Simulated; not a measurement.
# Formation energy of V_O(1) in LiLaO₂

An O vacancy (V_O(1)) in LiLaO₂ (P2₁/c), in a supercell of 64 atoms, by r²SCAN, at geometries from PBEsol. The number in brackets tells inequivalent sites apart, in the order of the run's input. Formation energies are given with chemical potentials of the pure elements. For O this is the O-rich limit, where the defect costs the most; other conditions shift all charge states alike. The solid line is the lowest formation energy, dotted lines continue each charge state, and the slope is the charge.

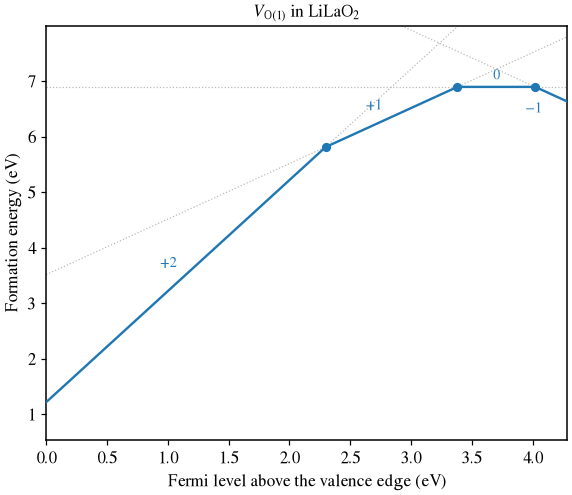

As the Fermi level rises through the gap, the lowest state goes +2 → +1 → 0 → −1. The transition levels are ε(+2/+1) = 2.30 eV, ε(+1/0) = 3.38 eV and ε(0/−1) = 4.02 eV above the valence edge.

```
charge state  formation energy at the valence edge (eV)  at the conduction edge (eV)
          +2                                       1.22                         9.79
          +1                                       3.51                         7.80
           0                                       6.90                         6.90
          −1                                      10.92                         6.63
```

Charge states from +2 to −1 were run. Charged states carry corrections for the periodic images and the potential's zero, of up to 0.19 eV. The gap is 4.29 eV in r²SCAN, as a rule still less than the measured one. The host's structure is taken as given; whether LiLaO₂ has it at room conditions isn't tested.

Unless a measurement is named, the values are calculated.

Wall times in the study that this comes from, which may hold more runs than are used here, all on 4 threads of Arm Neoverse V2, shared host:

| run | level | formula | atoms | charge | k-mesh | cutoff | wall time |
| --- | --- | --- | --- | --- | --- | --- | --- |
| SCF and fields at the nuclei | r2SCAN, spin-polarised | Li16La16O31 | 63 | -1 | 1×1×1 | 500 eV | 1.9 min |
| SCF | r2SCAN | Li16La16O31 | 63 | 0 | 1×1×1 | 500 eV | 36 s |
| SCF and fields at the nuclei | r2SCAN, spin-polarised | Li16La16O31 | 63 | +1 | 1×1×1 | 500 eV | 2 min |
| SCF | r2SCAN | Li16La16O31 | 63 | +2 | 1×1×1 | 500 eV | 32 s |
| SCF and fields at the nuclei | r2SCAN, spin-polarised | Li16La16O31 | 63 | 0 | 1×1×1 | 500 eV | 2 min |
| SCF | r2SCAN | LiLaO2 | 64 | 0 | 1×1×1 | 500 eV | 20 s |
| SCF and bands | r2SCAN | LiLaO2 | 16 | 0 | 5×5×5 | 500 eV | 86 s |
| place-levels (post-processing) | r2SCAN | Li16La16O31 | 63 | 0 | – | – | 0.27 s |

Each time is that of one step. Some steps read the files of earlier runs, which need not all be listed here.
